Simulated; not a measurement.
# interstitial C in BW2: molecular dynamics, part 2 of 3

Purpose: to see whether the interstitial stays in its void or moves on. The start is relaxed first. Runs: 200 steps of 1 fs under a Langevin thermostat at 1200 K; 300 steps of 1 fs under a Nosé-Hoover thermostat at 1680 K. The host cell (I4/mcm) has 12 atoms; the extra atom is the last.

DFT LDA, plane waves, PAW, scalar-relativistic, no spin polarisation.

### Step 7. Positions and forces

Extended XYZ, with forces in eV/Å:

```xyz
13
Lattice="5.567 0.000 0.000 0.000 5.567 0.000 0.000 0.000 4.766" Properties=species:S:1:pos:R:3:forces:R:3 pbc="T T T" time_fs=25.0 T=904 dE=0.4029
B    -0.128   -0.007    1.117   -0.093   -0.058   -0.022
B    -0.029   -0.220    3.933   -0.343    1.424   -0.162
W     1.829    1.256    2.054    1.042    0.152    1.279
W     4.496    1.860    2.217    0.433   -0.162    0.031
W     0.946    1.741   -0.138   -0.855   -0.192   -2.115
W     3.707    0.754   -0.166   -0.648    0.829   -0.269
B     2.941    2.794    3.669   -0.904   -0.248   -0.156
B     2.889    2.605    0.691    0.668   -0.211    0.477
W     4.706    3.657    0.087   -1.206   -2.040    0.673
W     1.783    4.397    0.328    1.331   -0.157    0.105
W     3.751    4.622    2.475   -0.322    0.411   -0.134
W     0.850    3.838    2.569    0.229   -0.208   -0.124
C     1.580    5.569    3.534    0.669    0.461    0.416
13
Lattice="5.567 0.000 0.000 0.000 5.567 0.000 0.000 0.000 4.766" Properties=species:S:1:pos:R:3:forces:R:3 pbc="T T T" time_fs=50.0 T=682 dE=1.1113
B    -0.219   -0.046    1.119    1.184    0.117    0.295
B    -0.184   -0.103    4.019    4.532   -1.682   -1.928
W     1.868    1.292    2.052    0.307   -0.771    2.467
W     4.391    1.840    2.190    1.383    0.759    0.406
W     0.951    1.722   -0.105   -2.011    0.951   -2.493
W     3.750    0.758   -0.160   -4.864    2.358    0.555
B     2.716    2.829    3.525    0.535   -0.029    1.046
B     2.858    2.563    0.631    0.932    0.410   -0.260
W     4.645    3.644    0.104   -0.553   -2.132   -0.149
W     1.829    4.383    0.328    0.180    0.385    0.044
W     3.810    4.684    2.524   -1.497   -0.050   -0.519
W     0.816    3.888    2.574    0.532    0.289    0.467
C     1.583    5.628    3.577   -0.660   -0.605    0.070
13
Lattice="5.567 0.000 0.000 0.000 5.567 0.000 0.000 0.000 4.766" Properties=species:S:1:pos:R:3:forces:R:3 pbc="T T T" time_fs=75.0 T=708 dE=1.2449
B    -0.014   -0.220    1.138   -1.573    2.075   -0.934
B     0.070   -0.261    3.973   -2.302    1.016    1.194
W     1.855    1.305    2.075    0.754   -0.239    1.596
W     4.405    1.800    2.073    1.631    0.573    2.489
W     0.906    1.729   -0.097   -0.291   -0.073   -2.506
W     3.762    0.813   -0.182   -0.199   -1.394   -0.490
B     2.865    2.848    3.714   -0.667   -0.868   -1.014
B     2.893    2.545    0.694   -1.232    0.502   -0.083
W     4.586    3.584    0.117    2.096    0.460   -1.063
W     1.890    4.415    0.371    0.533    0.179   -1.401
W     3.831    4.692    2.514   -0.839    0.224   -0.333
W     0.831    3.909    2.527    1.113   -2.465    1.704
C     1.568    5.605    3.540    0.975    0.009    0.843
13
Lattice="5.567 0.000 0.000 0.000 5.567 0.000 0.000 0.000 4.766" Properties=species:S:1:pos:R:3:forces:R:3 pbc="T T T" time_fs=100.0 T=1343 dE=0.9811
B    -0.223    0.012    1.137    1.304   -1.004   -0.396
B    -0.025   -0.254    4.050    0.345    0.478   -0.524
W     1.856    1.330    2.119    0.693   -0.449    0.101
W     4.443    1.813    2.082    0.973    1.141    2.252
W     0.892    1.708   -0.141    0.524    0.628   -0.737
W     3.781    0.869   -0.226   -2.208   -0.151   -0.255
B     2.908    2.880    3.566   -0.778   -0.606    0.981
B     2.840    2.698    0.732    0.840   -2.430   -0.269
W     4.680    3.514    0.077   -0.108    1.799   -0.292
W     1.959    4.483    0.419   -2.000    0.438   -0.878
W     3.767    4.716    2.444   -0.033   -0.411    0.878
W     0.877    3.827    2.620    0.606    0.690   -0.178
C     1.617    5.603    3.598   -0.161   -0.122   -0.682
13
Lattice="5.567 0.000 0.000 0.000 5.567 0.000 0.000 0.000 4.766" Properties=species:S:1:pos:R:3:forces:R:3 pbc="T T T" time_fs=125.0 T=1206 dE=1.5302
B    -0.153   -0.181    1.116    0.383    0.837   -0.021
B    -0.076   -0.133    3.980    1.425   -2.160   -0.983
W     1.908    1.362    2.139    0.761    0.969   -1.109
W     4.484    1.845    2.211    0.432    0.271   -0.333
W     0.851    1.667   -0.136    1.803    1.679    0.771
W     3.769    0.845   -0.242   -2.133   -1.116    0.747
B     2.859    2.934    3.600   -0.104   -0.472    0.178
B     2.902    2.525    0.536   -0.400    1.903    1.867
W     4.774    3.524    0.054   -2.289    1.613    0.095
W     1.968    4.523    0.453   -0.750   -2.114   -1.423
W     3.691    4.702    2.392    1.027   -0.752    0.976
W     0.895    3.767    2.769   -0.059    2.201   -2.071
C     1.607    5.670    3.560   -0.097   -2.860    1.308
13
Lattice="5.567 0.000 0.000 0.000 5.567 0.000 0.000 0.000 4.766" Properties=species:S:1:pos:R:3:forces:R:3 pbc="T T T" time_fs=150.0 T=1338 dE=2.0694
B    -0.129   -0.267    1.171    0.355    1.575    0.269
B    -0.116   -0.240    3.707   -0.868    2.305    0.695
W     1.910    1.387    2.182   -0.168   -0.966   -0.247
W     4.460    1.780    2.339    1.677    0.713   -1.562
W     0.861    1.614   -0.140    0.818    0.117    1.030
W     3.705    0.751   -0.261   -0.868    1.092    2.595
B     2.961    2.872    3.790   -1.584   -0.485   -0.014
B     3.001    2.714    0.945    0.666   -0.915   -0.937
W     4.742    3.586    0.064   -0.508   -0.302    0.668
W     1.993    4.478    0.444   -2.458   -1.131    0.049
W     3.609    4.693    2.390    1.275   -1.595    1.049
W     0.862    3.738    2.883    0.741   -2.195   -4.021
C     1.551    5.512    3.537    0.921    1.790    0.426
13
Lattice="5.567 0.000 0.000 0.000 5.567 0.000 0.000 0.000 4.766" Properties=species:S:1:pos:R:3:forces:R:3 pbc="T T T" time_fs=175.0 T=1246 dE=1.8595
B     0.102   -0.052    1.288   -1.492   -0.461    0.080
B    -0.126   -0.015    3.629    0.430   -1.534   -0.928
W     1.817    1.472    2.187    0.669   -2.675    0.198
W     4.404    1.743    2.377    2.292    0.732   -1.131
W     0.945    1.615   -0.114   -1.174    0.672    1.019
W     3.648    0.698   -0.183   -0.188    1.386    1.636
B     2.705    2.741    3.824    1.198    0.710    0.166
B     3.040    2.651    0.886   -0.166   -1.247   -0.211
W     4.713    3.578    0.037    0.304    1.829    0.242
W     1.950    4.410    0.440   -2.617   -1.287    0.775
W     3.481    4.632    2.397    1.811   -1.134    1.512
W     0.876    3.696    2.831   -1.298    2.189   -1.874
C     1.726    5.521    3.592    0.232    0.818   -1.485
13
Lattice="5.567 0.000 0.000 0.000 5.567 0.000 0.000 0.000 4.766" Properties=species:S:1:pos:R:3:forces:R:3 pbc="T T T" time_fs=200.0 T=1185 dE=1.8316
B    -0.114    0.124    1.409    0.240   -2.006   -0.757
B     0.016   -0.080    3.537   -0.866    0.839    0.150
W     1.784    1.513    2.163    1.976   -1.581    1.093
W     4.487    1.738    2.416    0.739    1.205   -0.506
W     0.981    1.640   -0.073   -1.798    0.598   -1.544
W     3.614    0.743   -0.050    2.518   -2.268   -1.941
B     2.909    2.821    3.735   -1.373   -0.569   -0.332
B     3.039    2.518    0.670   -1.828    1.530    2.670
W     4.681    3.593   -0.017    1.382    2.325    1.183
W     1.852    4.378    0.447   -0.862   -0.219   -0.500
W     3.458    4.540    2.423    1.375    0.455    0.302
W     0.854    3.744    2.684   -0.961    1.236   -0.658
C     1.869    5.618    3.560   -0.538   -1.545    0.838
```

On run 1: Against a set 1200 K the second half averages 1205 K with a spread of 135 K (in equilibrium 13 atoms would scatter by about 272 K, over a far longer run). The cutoff lies far under the datasets' advice, so the forces are not those of the functional. No atom gets farther than 0.40 Å from its start, with the drift of the whole removed, against a typical distance of 2.0 Å between sites at the start. The interstitial C13 strays up to 0.31 Å from where this run began and ends 0.16 Å from it (the host's drift taken out), so it has kept its site.

### Step 8. Run 2

300 steps of 1 fs under a Nosé-Hoover thermostat at 1680 K, starting from the last frame of an earlier run, with new velocities.

input.yaml reads:

```yaml
accuracy: low
crystal:
  lattice:
    - [5.567168, 0.0, 0.0]
    - [0.0, 5.567168, 0.0]
    - [0.0, 0.0, 4.765879]
  atoms:
    - { symbol: B, position: [-0.02042843, 0.02230037, 0.29575768] }
    - { symbol: B, position: [0.00292157, -0.01436188, 0.74223125] }
    - { symbol: W, position: [0.32038673, 0.2718416, 0.45374802] }
    - { symbol: W, position: [0.80594402, 0.3121595, 0.5069537] }
    - { symbol: W, position: [0.1762048, 0.29467531, -0.01527983] }
    - { symbol: W, position: [0.64911624, 0.1334683, -0.01054362] }
    - { symbol: B, position: [0.52249493, 0.50679968, 0.78373674] }
    - { symbol: B, position: [0.54592114, 0.45231766, 0.14069358] }
    - { symbol: W, position: [0.84083544, 0.64539347, -0.00354806] }
    - { symbol: W, position: [0.3326488, 0.78643876, 0.09372373] }
    - { symbol: W, position: [0.62116948, 0.81550535, 0.50846435] }
    - { symbol: W, position: [0.15347899, 0.67260446, 0.56310282] }
    - { symbol: C, position: [0.33579832, 1.00914438, 0.74698706] }
basis:
  ecutwfc: 420.0
kpoints:
  mp_grid: { grid: [2, 2, 2] }
hamiltonian:
  xc: lda
scf:
  occupations: { method: fermi_dirac, width: 0.15 }
  lower_state_search: "off"
md:
  timestep: 1
  n_steps: 300
  ensemble: nvt_nose_hoover
  temperature: 1680.0
  initial_velocities: maxwell_boltzmann
  seed: 491257
  nose_hoover: { tau: 100.0, chain_length: 5 }
```

Launch:

```console
dft run input.yaml --threads 1 --pin off --max-ram 3072MiB --backend cpu --events-out ev --progress --plain --runs-dir out
```

The program printed (excerpt; [...] marks lines left out):

```text
Warning: md: disabling space-group detection — thermal motion breaks the input geometry's symmetry, so no spatial operation reduces the k-mesh or symmetrises the density; time reversal is kept, so that k and −k are solved as one point where they differ and the mesh holds both, and exact [...]
Warning: RAYON_NUM_THREADS=1 ignored (pool sized by the plan → 1); use --threads N
band count auto-derived: 78 (N_el = 128.0; filled up to band 64; 77 by the electrons, moments and atoms)
[...]
Pseudopotentials: kind: paw
Pseudopotential: B, paw, valence charge 3, recommended cutoff 420 eV (normal), B.paw
[...]
md step    20: t =    20.00 fs  T =  1617.2 K  F+E_penalty+E_count = -81878.65672752 eV  E_kin = 2.508396 eV  conserved = -81876.15308291 eV  (6 SCF iters)
[...]
md step    30: t =    30.00 fs  T =  1471.2 K  F+E_penalty+E_count = -81878.42399051 eV  E_kin = 2.282012 eV  conserved = -81876.15241187 eV  (6 SCF iters)
[...]
md step    38: t =    38.00 fs  T =  1598.2 K  F+E_penalty+E_count = -81878.61256441 eV  E_kin = 2.478966 eV  conserved = -81876.15248526 eV  (3 SCF iters)
md step    39: t =    39.00 fs  T =  1628.3 K  F+E_penalty+E_count = -81878.65794034 eV  E_kin = 2.525727 eV  conserved = -81876.15241589 eV  (3 SCF iters)
```

### Step 9. The log goes on: dynamics from the last frame of the run before

The log, continued (excerpt; [...] marks lines left out):

```text
md step    40: t =    40.00 fs  T =  1663.2 K  F+E_penalty+E_count = -81878.71063072 eV  E_kin = 2.579830 eV  conserved = -81876.15236731 eV  (6 SCF iters)
[...]
md step    60: t =    60.00 fs  T =  1638.0 K  F+E_penalty+E_count = -81878.65350639 eV  E_kin = 2.540685 eV  conserved = -81876.15317507 eV  (6 SCF iters)
[...]
  atom   4  W      3.59821964    -1.27958070    -0.99038201
  atom   5  W      0.33793743    -1.72791112    -1.34899122
  atom   6  W     -0.30781951     0.56204862    -0.40117238
  atom   7  B     -0.84035791     2.57384133     1.57912494
  atom   8  B     -0.52178102     0.43302458    -0.27889304
[...]
--- MD trajectory: 300 steps, t = 0.0 → 300.0 fs ---
  final state: T = 2418.9 K   F+E_penalty+E_count = -81878.77725539 eV   E_kin = 3.751949 eV
  conserved energy: peak-to-peak 4.007e-3 eV (3.082e-4 eV/atom) over 300.0 fs
```

Run time: 9.5 min. Hardware: 1 thread of AMD EPYC 9R14 (Zen 4), shared host; peak memory 0.53 GiB.

### Step 10. What the atoms did

One step in 16; energies are changes from step 0; msd is the mean square displacement from the start, the centre of mass held:

```
time (fs)  T (K)  potential energy change (meV/atom)  conserved energy change (meV/atom)  msd C (Å²)  msd B (Å²)  msd W (Å²)
      0.0   1680                                 0.0                                0.00       0.000       0.000       0.000
     16.0   1661                                 2.5                               -0.04       0.013       0.052       0.006
     32.0   1485                                24.2                                0.02       0.015       0.162       0.021
     48.0   2023                               -38.6                               -0.13       0.051       0.075       0.043
     64.0   1488                                26.1                               -0.02       0.235       0.043       0.069
     80.0   1944                               -27.1                               -0.05       0.712       0.122       0.090
     96.0   1362                                42.9                                0.05       1.493       0.259       0.109
    112.0   1950                               -25.9                               -0.12       1.706       0.321       0.122
    128.0   1242                                60.4                                0.12       1.902       0.441       0.130
    144.0   2083                               -36.9                               -0.15       2.192       0.362       0.136
    160.0   1331                                57.4                                0.05       2.447       0.353       0.137
    176.0   2116                               -29.9                               -0.11       2.339       0.310       0.131
    192.0   1526                                49.7                                0.09       2.364       0.418       0.124
    208.0   2061                                -5.1                               -0.12       2.393       0.412       0.121
    224.0   1710                                48.2                                0.07       2.448       0.403       0.125
    240.0   2131                                 9.5                               -0.08       2.730       0.298       0.137
    256.0   2113                                21.7                               -0.09       3.430       0.362       0.155
    272.0   2309                                 6.6                               -0.13       2.926       0.431       0.179
    288.0   2402                                 0.1                               -0.17       1.721       0.422       0.205
    300.0   2419                                -1.4                               -0.14       1.504       0.363       0.222
```

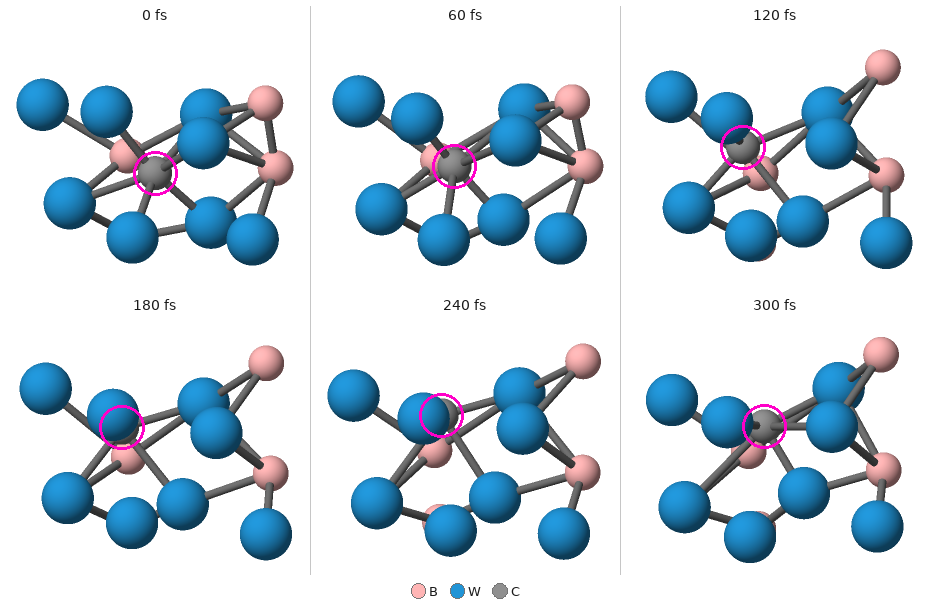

The system at six times, viewed slightly off an axis. Each atom of the cell is drawn once, at one copy chosen for all pictures, so bonds across the cell's faces may be missing. Atoms are followed across the cell's faces. Sticks are the contacts of the first frame, kept unless stretched by 40 %.

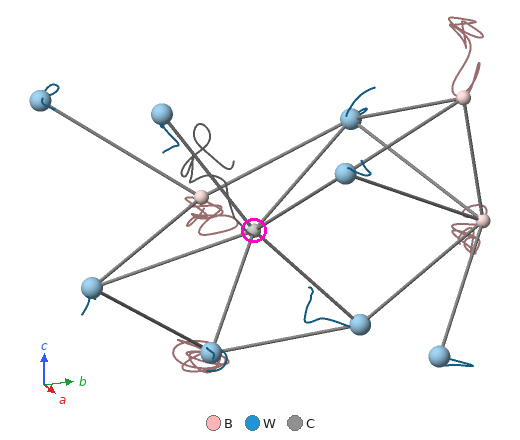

The track of every atom over the whole run, drawn from its starting place (pale balls).

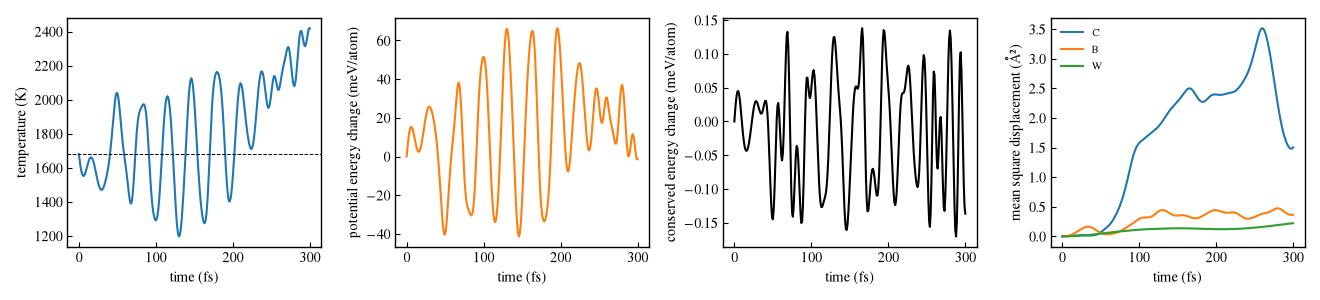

Time series of the run, each on its own scale. The dashed line is the set temperature.

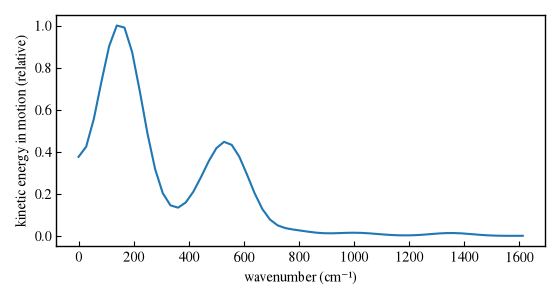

Power spectrum of the mass-weighted velocities; a run of 300 fs resolves no finer than about 220 cm⁻¹.

Maxima of the velocity power spectrum (cm⁻¹, relative height; resolution about 220 cm⁻¹): 140 (100), 530 (45).

[end of part 2 of 3]
